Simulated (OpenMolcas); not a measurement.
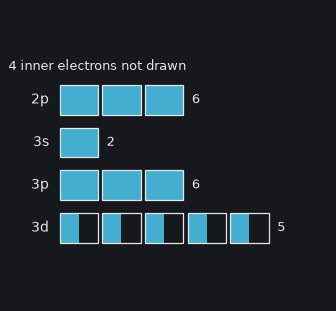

**Figure 1.** The outer shells of the leading configuration of the lowest level: a box for each of the 2l + 1 orbitals, shaded by the share of the shell that is filled, with the electron count at the right.

**Fe³⁺: multiconfigurational calculation (part 1 of 2)**

Fe³⁺, among 8 point charges of −1.5 e at 1.73 Å, cube (Oh), whose field is part of the energies. Computed at this level: state-averaged CASSCF, active space 5 electrons in the shell 3d, basis ANO-RCC-VTZP, DKH2 scalar Hamiltonian, spin-orbit coupling by RASSI with atomic mean-field integrals (OpenMolcas).

**Output (extracts)**
```
--- SEWARD ---
Basis set label: FE.ANO-RCC...6S5P3D2F1G.

      Electronic valence basis set:
      ------------------
      Associated Effective Charge  26.000000 au
      Associated Actual Charge     26.000000 au
      Nuclear Model: Point charge

      Shell  nPrim  nBasis  Cartesian Spherical Contaminant
         s      21       6        X
         p      15       5        X
         d      10       3                 X
         f       6       2                 X
         g       4       1                 X
                  Relativistic Douglas-Kroll-Hess integrals:
                    - DKH order of Hamiltonian: 2
                    - DKH order of Properties : 0
                  Atomic mean-field integrals
--- RASSCF ---
Wave function specifications:
      -----------------------------

      Number of closed shell electrons          18
      Number of electrons in active shells       5
      Max number of holes in RAS1 space          0
      Max nr of electrons in RAS3 space          0
      Number of inactive orbitals                9
      Number of active orbitals                  5
      Number of secondary orbitals              45
      Spin quantum number                      2.5
      State symmetry                             1
Orbital specifications:
      -----------------------

      Symmetry species                           1   2
                                                ag  au
      Frozen orbitals                            0   0
      Inactive orbitals                          3   6
      Active orbitals                            5   0
      RAS1 orbitals                              0   0
      RAS2 orbitals                              5   0
      RAS3 orbitals                              0   0
      Secondary orbitals                        22  23
      Deleted orbitals                           0   0
      Number of basis functions                 30  29
      Number of CSFs                             1
      Number of root(s) required                 1
      Iter CI   SX   CI       RASSCF       Energy    max ROT     max BLB   max BLB  Level Ln srch  Step   QN
          iter iter root      energy       change     param      element    value   shift minimum  type update
 Nr of preliminary CI iterations:   1
      Total energies have been shifted. Add                -1000.00 au
        1   1   11    1  -280.23445956    0.00E+00  -2.00E-01*   4  10 2 -3.83E-01*  0.00   0.00    SX    NO
        2   1   14    1  -280.46211480   -2.28E-01*  6.87E-02    6  12 2  2.77E-01*  0.00   0.00    SX    NO
        3   1   13    1  -280.48863809   -2.65E-02* -8.34E-02    4  10 2 -1.30E-01*  0.00   0.00    SX    NO
        4   1   13    1  -280.49798793   -9.35E-03* -1.25E-01*   6  12 2  8.70E-02*  0.00   0.00    SX    NO
        5   1   12    1  -280.49058199    7.41E-03* -8.15E-02    6  12 2 -6.61E-02*  0.00   0.42    SX   YES
        6   1   12    1  -280.50543660   -1.49E-02* -4.52E-03    8  16 1  4.84E-03*  0.00   1.03    QN   YES
        7   1   11    1  -280.50547329   -3.67E-05* -1.80E-03    5  11 2  2.03E-03*  0.00   0.70    QN   YES
        8   1   10    1  -280.50548538   -1.21E-05*  3.76E-04    4  10 2  5.67E-04*  0.00   0.95    QN   YES
        9   1   10    1  -280.50548569   -3.09E-07*  1.65E-04    5  11 2 -2.93E-04*  0.00   0.67    QN   YES
       10   1    8    1  -280.50548580   -1.10E-07*  3.30E-05    6  19 1 -1.45E-05   0.00   0.99    QN   YES
       11   1    8    1  -280.50548580    1.13E-10  -1.16E-05    6  19 1  1.45E-05   0.00   0.47    QN   YES
      Convergence after 11 iterations
       12   1    8    1  -280.50548580   -5.70E-10  -1.16E-05    6  19 1  4.32E-06   0.00   0.47    QN   YES
      Natural orbitals and occupation numbers for root  1
      sym 1:   1.000000   1.000000   1.000000   1.000000   1.000000
::    RASSCF root number  1 Total energy:  -1280.50548580
--- RASSCF ---
Wave function specifications:
      -----------------------------

      Number of closed shell electrons          18
      Number of electrons in active shells       5
      Max number of holes in RAS1 space          0
      Max nr of electrons in RAS3 space          0
      Number of inactive orbitals                9
      Number of active orbitals                  5
      Number of secondary orbitals              45
      Spin quantum number                      1.5
      State symmetry                             1
Orbital specifications:
      -----------------------

      Symmetry species                           1   2
                                                ag  au
      Frozen orbitals                            0   0
      Inactive orbitals                          3   6
      Active orbitals                            5   0
      RAS1 orbitals                              0   0
      RAS2 orbitals                              5   0
      RAS3 orbitals                              0   0
      Secondary orbitals                        22  23
      Deleted orbitals                           0   0
      Number of basis functions                 30  29
      Number of CSFs                            24
      Number of root(s) required                24
      Iter CI   SX   CI       RASSCF       Energy    max ROT     max BLB   max BLB  Level Ln srch  Step   QN
          iter iter root      energy       change     param      element    value   shift minimum  type update
 Nr of preliminary CI iterations:   1
      Total energies have been shifted. Add                -1000.00 au
        1   1    8    0  -280.28926673    0.00E+00   3.82E-02    8  16 1 -2.16E-02*  0.00   0.00    SX    NO
        2   1   12    0  -280.28971587   -4.49E-04*  4.50E-02    6  10 2 -2.47E-02*  0.00   0.00    SX    NO
        3   1   12    0  -280.28960300    1.13E-04* -5.83E-02    6  10 2  1.59E-02*  0.00   0.00    SX    NO
        4   1   12    0  -280.28871794    8.85E-04* -7.11E-02    6  14 1  1.94E-02*  0.00   0.00    SX    NO
        5   1   12    0  -280.28836028    3.58E-04* -5.02E-02    6  14 1 -1.92E-02*  0.00   0.47    SX   YES
        6   1   11    0  -280.29038561   -2.03E-03* -1.07E-02    6  14 1  6.14E-03*  0.00   0.75    QN   YES
        7   1   10    0  -280.29064086   -2.55E-04* -2.40E-03    6  14 1  1.57E-03*  0.00   1.19    QN   YES
        8   1   10    0  -280.29064846   -7.60E-06* -1.60E-04    6  10 2  6.29E-04*  0.00   0.89    QN   YES
        9   1   10    0  -280.29064873   -2.73E-07* -1.10E-04    6  10 2 -1.75E-04*  0.00   0.77    QN   YES
       10   1    7    0  -280.29064877   -3.73E-08*  1.15E-05    8  16 1  6.01E-06   0.00   0.97    QN   YES
       11   1    4    0  -280.29064877   -1.73E-10  -1.30E-06    6  10 2  8.39E-07   0.00   0.92    QN   YES
      Convergence after 11 iterations
       12   1    4    0  -280.29064877   -2.50E-12  -1.30E-06    5  18 1  3.46E-07   0.00   0.92    QN   YES
      Natural orbitals and occupation numbers for root  1
      sym 1:   0.522483   0.997511   1.296736   0.699695   1.483576
      Natural orbitals and occupation numbers for root  2
      sym 1:   0.989729   0.463543   1.550559   0.766591   1.229578
      Natural orbitals and occupation numbers for root  3
      sym 1:   0.772478   0.455357   1.555077   0.992017   1.225071
::    RASSCF root number  1 Total energy:  -1280.34539423
::    RASSCF root number  2 Total energy:  -1280.34539423
::    RASSCF root number  3 Total energy:  -1280.34539423
::    RASSCF root number  4 Total energy:  -1280.33685409
::    RASSCF root number  5 Total energy:  -1280.33685409
::    RASSCF root number  6 Total energy:  -1280.33685409
::    RASSCF root number  7 Total energy:  -1280.33654800
::    RASSCF root number  8 Total energy:  -1280.33604867
::    RASSCF root number  9 Total energy:  -1280.33604867
::    RASSCF root number 10 Total energy:  -1280.30090922
::    RASSCF root number 11 Total energy:  -1280.30090922
::    RASSCF root number 12 Total energy:  -1280.30090922
::    RASSCF root number 13 Total energy:  -1280.29686188
::    RASSCF root number 14 Total energy:  -1280.29686188
::    RASSCF root number 15 Total energy:  -1280.29686188
::    RASSCF root number 16 Total energy:  -1280.29544858
::    RASSCF root number 17 Total energy:  -1280.29544858
::    RASSCF root number 18 Total energy:  -1280.22579736
::    RASSCF root number 19 Total energy:  -1280.21881624
::    RASSCF root number 20 Total energy:  -1280.21881624
::    RASSCF root number 21 Total energy:  -1280.21881624
::    RASSCF root number 22 Total energy:  -1280.21790788
::    RASSCF root number 23 Total energy:  -1280.21790788
::    RASSCF root number 24 Total energy:  -1280.21790788
--- RASSCF ---
Wave function specifications:
      -----------------------------

      Number of closed shell electrons          18
      Number of electrons in active shells       5
      Max number of holes in RAS1 space          0
      Max nr of electrons in RAS3 space          0
      Number of inactive orbitals                9
      Number of active orbitals                  5
      Number of secondary orbitals              45
      Spin quantum number                      0.5
      State symmetry                             1
Orbital specifications:
      -----------------------

      Symmetry species                           1   2
                                                ag  au
      Frozen orbitals                            0   0
      Inactive orbitals                          3   6
      Active orbitals                            5   0
      RAS1 orbitals                              0   0
      RAS2 orbitals                              5   0
      RAS3 orbitals                              0   0
      Secondary orbitals                        22  23
      Deleted orbitals                           0   0
      Number of basis functions                 30  29
      Number of CSFs                            75
      Number of root(s) required                75
      Iter CI   SX   CI       RASSCF       Energy    max ROT     max BLB   max BLB  Level Ln srch  Step   QN
          iter iter root      energy       change     param      element    value   shift minimum  type update
 Nr of preliminary CI iterations:   1
      Total energies have been shifted. Add                -1000.00 au
        1   1   10    0  -280.16258789    0.00E+00   1.73E-02    7  15 1 -1.23E-02*  0.00   0.00    SX    NO
        2   1   15    0  -280.16279989   -2.12E-04* -1.76E-02    6  10 2 -1.50E-02*  0.00   0.00    SX    NO
        3   1   15    0  -280.16283226   -3.24E-05* -1.90E-02    6  10 2  1.00E-02*  0.00   0.00    SX    NO
        4   1   14    0  -280.16278780    4.45E-05* -2.00E-02    6  10 2 -9.46E-03*  0.00   0.00    SX    NO
        5   1   15    0  -280.16279697   -9.17E-06*  1.89E-02    6  10 2  8.87E-03*  0.00   0.50    SX   YES
        6   1   14    0  -280.16286396   -6.70E-05* -1.64E-02    6  10 2 -6.99E-03*  0.00   0.53    SX   YES
        7   1   14    0  -280.16293997   -7.60E-05* -1.43E-02    6  10 2  5.96E-03*  0.00   0.54    SX   YES
        8   1   14    0  -280.16296409   -2.41E-05* -1.29E-02    6  10 2 -5.17E-03*  0.00   0.52    SX   YES
        9   1   14    0  -280.16299766   -3.36E-05* -1.18E-02    6  10 2  4.67E-03*  0.00   0.53    SX   YES
       10   1   14    0  -280.16300898   -1.13E-05* -1.09E-02    6  10 2 -4.25E-03*  0.00   0.52    SX   YES
        ...
       32   1   14    0  -280.16308488    6.60E-09   3.86E-03    6  10 2 -2.06E-03*  0.00   0.50    SX   YES
       33   1   11    0  -280.16310448   -1.96E-05* -1.10E-03    6  10 2  8.41E-04*  0.00   0.72    QN   YES
       34   1    6    0  -280.16310810   -3.63E-06*  1.20E-05    8  16 1  7.43E-06   0.00   0.99    QN   YES
       35   1    3    0  -280.16310810   -3.81E-10   2.89E-07    3  10 2  5.95E-07   0.00   1.01    QN   YES
      Convergence after 35 iterations
       36   1    3    0  -280.16310810   -1.14E-12   2.89E-07    6  10 2  6.84E-07   0.00   1.01    QN   YES
      Natural orbitals and occupation numbers for root  1
      sym 1:   0.378484   0.971441   1.621772   0.360057   1.668245
      Natural orbitals and occupation numbers for root  2
      sym 1:   0.918636   0.410886   1.690022   0.415523   1.564933
      Natural orbitals and occupation numbers for root  3
      sym 1:   0.362285   0.968639   1.669903   0.380862   1.618311
::    RASSCF root number  1 Total energy:  -1280.27684612
::    RASSCF root number  2 Total energy:  -1280.27684612
::    RASSCF root number  3 Total energy:  -1280.27684611
::    RASSCF root number  4 Total energy:  -1280.27067597
::    RASSCF root number  5 Total energy:  -1280.27067597
::    RASSCF root number  6 Total energy:  -1280.27067597
::    RASSCF root number  7 Total energy:  -1280.27034991
::    RASSCF root number  8 Total energy:  -1280.26699378
::    RASSCF root number  9 Total energy:  -1280.26699378
::    RASSCF root number 10 Total energy:  -1280.26699378
::    RASSCF root number 11 Total energy:  -1280.26495699
::    RASSCF root number 12 Total energy:  -1280.26491418
::    RASSCF root number 13 Total energy:  -1280.26491418
::    RASSCF root number 14 Total energy:  -1280.24474659
::    RASSCF root number 15 Total energy:  -1280.24474659
::    RASSCF root number 16 Total energy:  -1280.24474659
::    RASSCF root number 17 Total energy:  -1280.23548894
::    RASSCF root number 18 Total energy:  -1280.23548894
::    RASSCF root number 19 Total energy:  -1280.22857918
::    RASSCF root number 20 Total energy:  -1280.22857917
::    RASSCF root number 21 Total energy:  -1280.22857917
::    RASSCF root number 22 Total energy:  -1280.22065550
::    RASSCF root number 23 Total energy:  -1280.22065550
::    RASSCF root number 24 Total energy:  -1280.22065550
::    RASSCF root number 25 Total energy:  -1280.22038088
::    RASSCF root number 26 Total energy:  -1280.21132631
::    RASSCF root number 27 Total energy:  -1280.21132631
::    RASSCF root number 28 Total energy:  -1280.21132631
::    RASSCF root number 29 Total energy:  -1280.20859414
::    RASSCF root number 30 Total energy:  -1280.20859414
```

(Continued in part 2.) Outcome of the run: converged.

Timing: the OpenMolcas run behind this needed 31 s of wall time on one thread of Arm Neoverse V2. The command was `OMP_NUM_THREADS=1 MOLCAS_MEM=1689 MOLCAS_PROJECT=a pymolcas a.inp > a.log`. The host was shared with other jobs, which can slow a run.
